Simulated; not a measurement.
# BiTeI (P3m1): the LDA gap against the k mesh of the density

Wanted: the cheapest k mesh of the density that holds the LDA gap of BiTeI (P3m1).

Method: DFT, LDA, plane waves, PAW; PAW set soft_1.

## 1. Set-up

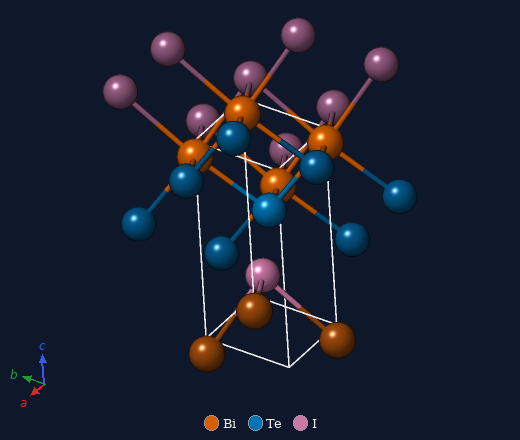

Start, viewed from a free direction; bismuth orange, tellurium blue, iodine pink. Some periodic images of atoms are drawn too.

Geometry: measured lattice cell, ions relaxed with LDA; the structure entry is the Materials Project's. The runs that relaxed it are not among those shown. Spin-orbit coupling is left out unless a step names it.

## 2. k mesh of the density: 3×3×2

The input, input.yaml:

```yaml
crystal:
  lattice:
    - [4.3391, 0.0, 0.0]
    - [-2.16955, 3.757771, 0.0]
    - [0.0, 0.0, 6.854]
  atoms:
    - { symbol: Bi, position: [0.0, 0.0, 0.921036962] }
    - { symbol: Te, position: [0.6666666667, 0.3333333333, 0.6749445751] }
    - { symbol: I, position: [0.3333333333, 0.6666666667, 0.2233184529] }
kpoints:
  mp_grid: { grid: [3, 3, 2] }
  band_path:
    path:
      - [0.0, 0.0, 0.0]
      - [0.49999999, 1.0e-08, 0.0]
      - [0.33333333, 0.33333335, 0.0]
      - [0.0, 0.0, 0.5]
      - [0.49999999, 1.0e-08, 0.5]
      - [0.33333333, 0.33333335, 0.5]
      - [0.033333333, 0.033333335, 0.5]
    npoints: 1
hamiltonian:
  xc: lda
  pseudopotentials: { kind: paw, paw: { folder: soft_1 }, xc_functional: pbe }
scf:
  occupations: { method: fixed }
  n_extra_bands: 5
output:
  eigenvalues: true
```

Launch:

```sh
$ dft run input.yaml --threads 3 --pin off --max-ram 92160MiB --backend cuda --events-out ev --progress --plain --runs-dir out --devices 1 --max-vram 13GiB
```

Numbers of over 12 decimals in the logs are rounded to 6 here.

The program printed:

```text
scf.n_extra_bands = 5 over 24 filled bands (N_el = 48.0): the run solves 29 bands
GPUs: using 1 of 1 available (devices: 1).
Engine: dft, x86_64-unknown-linux-gnu
Pseudopotentials: kind: paw
Pseudopotential: Bi, paw, valence charge 15, recommended cutoff 420 eV (normal), soft_1/Bi.paw
Pseudopotential: Te, paw, valence charge 16, recommended cutoff 420 eV (normal), soft_1/Te.paw
Pseudopotential: I, paw, valence charge 17, recommended cutoff 420 eV (normal), soft_1/I.paw
Functional definition: SPW92
  exchange = slater_x
  correlation = pw_c
device memory: the entry about to start is reckoned to put 2.3 GiB on a device that reports 52.2 GiB free (of which the cap on the GPU budget leaves the run 13.0 GiB)
GPU FFT provider: cuFFT
GPU libraries: cuBLAS 13.8.2, cuFFT 12.4.0, cuSOLVER 12.3.4
Crystal: 3 atoms, lattice volume = 111.757 Å³
Basis set: ecut = 420 eV, 2213 PW (Γ)
Bands: 29, of which v1, the nominal top of the filled ones, is band 24 counted from 1 (23 counted from 0)
Symmetry: 6 space group operations
Space group: P3m1 (ITA 156), of the structure as read, at distance tolerance 4.8e-5 Å
k-points: 6 of 18 (time reversal used)
Non-local potential: Bi, projectors of the file, l = 0: 2, l = 1: 2, l = 2: 2, l = 3: 1
Non-local potential: Te, projectors of the file, l = 0: 2, l = 1: 2, l = 2: 2, l = 3: 1
Non-local potential: I, projectors of the file, l = 0: 2, l = 1: 2, l = 2: 2, l = 3: 1
PAW form: soft (Blöchl's): semilocal exchange-correlation on the pseudo side does not see the compensation charge
PAW frozen core: Bi, regenerated for the run's functional, and the local potential with it (the file was generated under x = pbe(κ = 0.804, μ = 0.219515), c = pbe(β = 0.066725))
PAW frozen core: Te, regenerated for the run's functional, and the local potential with it (the file was generated under x = pbe(κ = 0.804, μ = 0.219515), c = pbe(β = 0.066725))
PAW frozen core: I, regenerated for the run's functional, and the local potential with it (the file was generated under x = pbe(κ = 0.804, μ = 0.219515), c = pbe(β = 0.066725))
PAW one-centre angular grid: Bi, 590 points (default); XC on 64 Gauss nodes
PAW one-centre angular grid: Te, 590 points (default); XC on 64 Gauss nodes
PAW one-centre angular grid: I, 590 points (default); XC on 64 Gauss nodes
Initial density: superposition of atomic densities (chi_scale 0.1, normalization cell, long waves kept (reshape's long-wave potential 0.16 eV rms))
Initial wavefunctions: pseudopotential atomic-orbital guess
GPU buffer pool allocated for 43200 grid points (all kernels)
GPU transforms: local potential and band sums: pruned to the plane-wave sphere, on 30×30×45
Functional: x = slater, c = lda
SCF iter   1: F=—  HF=-26274.060542 eV  |F-HF|=—  |Δ(HF+E_count)|=         —  Δρ=4.58e-2  dr2=1.21e1  ethr=3.10e-3  ⟨swp⟩=5.0  Hψ=646  notcnv=0  defer=14
preconditioner: auto → Resta (q_TF=auto, 2.370 Å⁻¹)  ε∞=3.8  [insulator: Δε(μ)=1.020 eV  Ē_g=8.895 eV  n_scr=22 (ndim 8)  ℏωp=14.9 eV  f_vac=0.036  ε∞_Penn≈3.8]
SCF iter   2: F=—  HF=-26271.976677 eV  |F-HF|=—  |Δ(HF+E_count)|=    2.08e0  Δρ=1.11e-2  dr2=1.31e-1  ethr=3.10e-3  ⟨swp⟩=4.3  Hψ=419  notcnv=0  defer=14
SCF iter   3: F=—  HF=-26271.979310 eV  |F-HF|=—  |Δ(HF+E_count)|=   2.63e-3  Δρ=6.46e-3  dr2=4.17e-2  ethr=2.73e-4  ⟨swp⟩=2.5  Hψ=324  notcnv=0  defer=15
SCF iter   4: F=—  HF=-26271.984478 eV  |F-HF|=—  |Δ(HF+E_count)|=   5.17e-3  Δρ=8.24e-4  dr2=9.25e-4  ethr=8.69e-5  ⟨swp⟩=2.3  Hψ=239  notcnv=0  defer=16
SCF iter   5: F=—  HF=-26271.984424 eV  |F-HF|=—  |Δ(HF+E_count)|=   5.42e-5  Δρ=2.41e-4  dr2=1.12e-4  ethr=1.93e-6  ⟨swp⟩=2.3  Hψ=296  notcnv=0  defer=16
SCF iter   6: F=—  HF=-26271.984483 eV  |F-HF|=—  |Δ(HF+E_count)|=   5.97e-5  Δρ=8.04e-5  dr2=2.77e-5  ethr=2.34e-7  ⟨swp⟩=2.0  Hψ=231  notcnv=0  defer=15
SCF iter   7: F=—  HF=-26271.984686 eV  |F-HF|=—  |Δ(HF+E_count)|=   2.03e-4  Δρ=2.61e-5  dr2=1.55e-6  ethr=5.77e-8  ⟨swp⟩=2.3  Hψ=235  notcnv=0  defer=14
SCF iter   8: F=-26271.984686 eV  HF=-26271.984686 eV  |F-HF|=6.20e-9  |Δ(HF+E_count)|=   3.07e-7  Δρ=5.67e-6  dr2=6.15e-8  ethr=2.08e-10  ⟨swp⟩=12.8  Hψ=1001  notcnv=0
SCF 1 converged in 8 iterations: F = -26271.984686 eV  dr2 = 6.15e-8
[...]
device memory: the entry about to start is reckoned to put 1.3 GiB on a device that reports 52.7 GiB free (of which the cap on the GPU budget leaves the run 13.0 GiB)
NSCF: frozen V_eff on 7 k-points
SCF converged after 8 iterations
Free energy (F): -26271.984686 eV
Harris-Foulkes:  -26271.984686 eV  (|F-HF|=6.20e-9)
Internal energy: -26271.984686 eV  (E = F + TS)
E sigma→0 (E₀):  -26271.984686 eV
Fermi energy:    7.053955 eV
--- Per-component energies (eV) ---
  E_band       = -781.512847
  E_kinetic    = 586.266232
  E_local      = -5367.309934  (includes V_loc(G=0)·N_el)
  E_nonlocal   = 605.393554
  E_hartree    = 2382.030796
  E_xc         = -381.054966
  E_vxc        = -346.253966  (∫ρ·V_xc dr)
  E_paw        = -19495.670512  (= ΣΔE_a)
  E_vpaw       = -1023.663739  (= ΣTr[D̂ρ^β])
  E_aug_tail   = -0.002174  (compensation charges beyond the density's cutoff)
  E_ewald      = -4603.092693
  E_core_change = 1.455012  (= ΣΔE_core)
  E_smearing   = -0.000000  (= −TS)
  E_closure    = -0.000000  (closes the sum)
  Σ components = -26271.984686   (vs F -26271.984686, Δ=0.00e0)
--- Band table (eV; the first three rows and the last of 6) ---
  k-point 0: bands = [... 20 lower, 5.7140, 6.2186, 6.2186, 6.2829, 8.6102, 9.1640, 9.1640, 12.9419, ... 1 higher]
  k-point 1: bands = [... 20 lower, 5.6128, 6.4398, 6.4398, 7.0540, 8.1471, 8.8761, 8.8761, 12.4816, ... 1 higher]
  k-point 2: bands = [... 20 lower, 4.5538, 5.4759, 6.2967, 6.6214, 8.7261, 9.5998, 10.4425, 11.5339, ... 1 higher]
  k-point 5: bands = [... 20 lower, 3.3704, 6.0413, 6.2839, 6.6086, 9.0063, 9.5107, 9.9593, 13.6509, ... 1 higher]
```

Run time: 7.4 s. Hardware: 1 × NVIDIA H100 80GB HBM3 (shared by 6 runs) with 3 threads of AMD EPYC 7R13 (Zen 3), shared host; peak memory 0.94 GiB; 4.6 s of CPU time.

In the SCF lines HF is the Harris–Foulkes energy and dr2 the Hartree energy of the density residual, in eV; the loop may stop once dr2 is under the threshold and the program's other checks hold. Hψ counts applications of the Hamiltonian.

This step gave:

```
gap                  : 1.056 eV
valence top at       : k = (0.033, 0.033, 0.500)
conduction bottom at : A
least direct gap     : 1.093 eV
```

The gap is indirect, with the least direct gap 0.04 eV higher.

## 3. k mesh of the density: 6×6×2

input.yaml, as its differences from that of step 2:

```diff
@@ -10,3 +10,3 @@
 kpoints:
-  mp_grid: { grid: [3, 3, 2] }
+  mp_grid: { grid: [6, 6, 2] }
   band_path:
@@ -29 +29,5 @@
   eigenvalues: true
+  write_density: true
+  write_potential: true
+  elf: true
+  volumetric_format: npy
```

The program printed:

```text
[...]
GPUs: using 1 of 1 available (devices: 1).
[...]
GPU FFT provider: cuFFT
GPU libraries: cuBLAS 13.8.2, cuFFT 12.4.0, cuSOLVER 12.3.4
Crystal: 3 atoms, lattice volume = 111.757 Å³
Basis set: ecut = 420 eV, 2213 PW (Γ)
Bands: 29, of which v1, the nominal top of the filled ones, is band 24 counted from 1 (23 counted from 0)
[... 1 set-up line as in the run before ...]
[...]
--- Band table (eV; the first three rows and the last of 14) ---
  k-point 0: bands = [... 20 lower, 5.7107, 6.1986, 6.1986, 6.2768, 8.6019, 9.1446, 9.1446, 12.9342, ... 1 higher]
  k-point 1: bands = [... 20 lower, 5.6066, 6.4222, 6.4222, 7.0369, 8.1500, 8.8585, 8.8585, 12.4898, ... 1 higher]
  k-point 2: bands = [... 20 lower, 5.1611, 6.3202, 6.3578, 6.8144, 8.6730, 9.3528, 9.3669, 12.4868, ... 1 higher]
  k-point 13: bands = [... 20 lower, 3.3696, 6.0458, 6.2733, 6.6020, 8.9993, 9.4981, 9.9593, 13.6489, ... 1 higher]
[key lines of the parts left out:]
SCF converged after 8 iterations
Free energy (F): -26272.032416 eV
Fermi energy:    7.036900 eV
```

Run time: 5 s. Hardware: 1 × NVIDIA H100 80GB HBM3 (shared by 6 runs) with 3 threads; peak memory 0.92 GiB.

This step gave:

```
gap                  : 1.071 eV
valence top at       : k = (0.033, 0.033, 0.500)
conduction bottom at : A
least direct gap     : 1.113 eV
```

The gap is 1.071 eV, +0.015 eV from the run before at this level.

## 4. k mesh of the density: 6×6×4 (the default)

input.yaml, the sections that differ from step 3:

```yaml
kpoints:
  mp_grid: { grid: [6, 6, 4] }
  band_path:
    path:
      - [[0.0, 0.0, 0.0], [0.49999999, 1.0e-08, 0.0], [0.33333333, 0.33333335, 0.0], [0.0, 0.0, 0.0], [0.0, 0.0, 0.5], [0.49999999, 1.0e-08, 0.5], [0.33333333, 0.33333335, 0.5], [0.0, 0.0, 0.5]]
      - [[0.49999999, 1.0e-08, 0.5], [0.49999999, 1.0e-08, 0.0]]
      - [[0.33333333, 0.33333335, 0.5], [0.33333333, 0.33333335, 0.0]]
    npoints: 10
scf:
  occupations: { method: fermi_dirac, width: 0.02 }
  n_extra_bands: 5
# crystal, hamiltonian, output: as in step 3
```

The program printed:

```text
[...]
GPUs: using 1 of 1 available (devices: 1).
[...]
GPU FFT provider: cuFFT
GPU libraries: cuBLAS 13.8.2, cuFFT 12.4.0, cuSOLVER 12.3.4
Crystal: 3 atoms, lattice volume = 111.757 Å³
Basis set: ecut = 420 eV, 2213 PW (Γ)
Bands: 29, of which v1, the nominal top of the filled ones, is band 24 counted from 1 (23 counted from 0)
[... 1 set-up line as in the run before ...]
[...]
--- Band table (eV; the first three rows and the last of 24) ---
  k-point 0: bands = [... 20 lower, 5.7100, 6.1979, 6.1979, 6.2758, 8.6017, 9.1440, 9.1440, 12.9338, ... 1 higher]
  k-point 1: bands = [... 20 lower, 5.6506, 6.3144, 6.3144, 6.6821, 8.3961, 9.0008, 9.0008, 12.7511, ... 1 higher]
  k-point 2: bands = [... 20 lower, 5.6059, 6.4215, 6.4215, 7.0358, 8.1502, 8.8579, 8.8579, 12.4895, ... 1 higher]
  k-point 23: bands = [... 20 lower, 3.3695, 6.0452, 6.2721, 6.6014, 8.9987, 9.4972, 9.9593, 13.6489, ... 1 higher]
[key lines of the parts left out:]
SCF converged after 8 iterations
Free energy (F): -26272.037097 eV
Fermi energy:    7.598659 eV
```

Wall time 13 s (1 × NVIDIA H100 80GB HBM3 (shared by 6 runs) with 3 threads); peak memory 0.94 GiB; 6.2 s of CPU time.

Numbers from this step:

```
gap                  : 1.072 eV
valence top at       : k = (0.033, 0.033, 0.500)
conduction bottom at : A
least direct gap     : 1.114 eV
```

The gap is 1.072 eV, +0.001 eV from the run before at this level.

## 5. k mesh of the density: 12×12×6

input.yaml, the sections that differ from step 4:

```yaml
kpoints:
  mp_grid: { grid: [12, 12, 6] }
  band_path:
    path:
      - [0.0, 0.0, 0.0]
      - [0.49999999, 1.0e-08, 0.0]
      - [0.33333333, 0.33333335, 0.0]
      - [0.0, 0.0, 0.5]
      - [0.49999999, 1.0e-08, 0.5]
      - [0.33333333, 0.33333335, 0.5]
      - [0.033333333, 0.033333335, 0.5]
    npoints: 1
scf:
  occupations: { method: fixed }
  n_extra_bands: 5
# crystal, hamiltonian, output: as in step 4
```

The program printed:

```text
[...]
GPUs: using 1 of 1 available (devices: 1).
[...]
GPU FFT provider: cuFFT
GPU libraries: cuBLAS 13.8.2, cuFFT 12.4.0, cuSOLVER 12.3.4
Crystal: 3 atoms, lattice volume = 111.757 Å³
Basis set: ecut = 420 eV, 2213 PW (Γ)
Bands: 29, of which v1, the nominal top of the filled ones, is band 24 counted from 1 (23 counted from 0)
[... 1 set-up line as in the run before ...]
[...]
--- Band table (eV; the first three rows and the last of 100) ---
  k-point 0: bands = [... 20 lower, 5.7093, 6.1972, 6.1972, 6.2765, 8.6023, 9.1440, 9.1440, 12.9341, ... 1 higher]
  k-point 1: bands = [... 20 lower, 5.6770, 6.2575, 6.2575, 6.4970, 8.5020, 9.0723, 9.0723, 12.9256, ... 1 higher]
  k-point 2: bands = [... 20 lower, 5.6263, 6.3677, 6.3677, 6.8571, 8.2825, 8.9295, 8.9295, 12.6081, ... 1 higher]
  k-point 99: bands = [... 20 lower, 3.3691, 6.0455, 6.2716, 6.6006, 8.9991, 9.4975, 9.9595, 13.6483, ... 1 higher]
[key lines of the parts left out:]
SCF converged after 8 iterations
Free energy (F): -26272.037835 eV
Fermi energy:    7.045191 eV
```

Elapsed: 12 s, on 1 × NVIDIA H100 80GB HBM3 (shared by 6 runs) with 3 threads; peak memory 1 GiB.

Numbers from this step:

```
gap                  : 1.072 eV
valence top at       : k = (0.033, 0.033, 0.500)
conduction bottom at : A
least direct gap     : 1.115 eV
```

The gap is 1.072 eV, as in the run before at this level.

## 6. The series

Differences are against the last row; a negative gap means that bands overlap, and a run with a band path holds that path's time. Times are wall times on 1 × NVIDIA H100 80GB HBM3 (shared by 6 runs) with 3 threads of AMD EPYC 7R13 (Zen 3), shared host, good to a factor of about two.

| k mesh of the density | gap (eV) | direct gap (eV) | gap error (eV) | energy error (meV/atom) | irreducible k | time |
| --- | --- | --- | --- | --- | --- | --- |
| 3×3×2 | 1.056 | 1.093 | −0.017 | +17.7 | 6 | 7.4 s |
| 6×6×2 | 1.071 | 1.113 | −0.001 | +1.8 | 14 | 5 s |
| 6×6×4 | 1.072 | 1.114 | −0.0003 | +0.2 | 24 | 13 s |
| 12×12×6 | 1.072 | 1.115 | +0.000 | +0.0 | 100 | 12 s |

## 7. What came out

* 3×3×2: 1.056 eV
* 6×6×2: 1.071 eV
* 6×6×4: 1.072 eV
* 12×12×6: 1.072 eV

In words: The gap holds to 0.02 eV from 3×3×2 on, the cheapest setting tried. At 3×3×2 the gap is off by −0.017 eV and the energy by +18 meV/atom. The gap is read over the mesh and added points near the edges, so meshes differ mainly through the density and, for a hybrid, the exchange operator.

[Paths, hosts, dates, memory and timing lines, banners, echoed tables and standing remarks are left out of the program output.]

[Logs are printed without paths, hosts, clocks, repeated set-up lines and the standing remarks that a program may print on its own settings, such as how far it seeks lower states.]

[Runs of the session that timed out or met a known fault of the program may be left out.]

[Cells called generated may have been cut or substituted from an entry of the Crystallography Open Database or the Materials Project.]

[Hosts, paths, dates, database ids (printed as entryN), source tags and the programs' standing remarks are cut or masked in the printed files.]
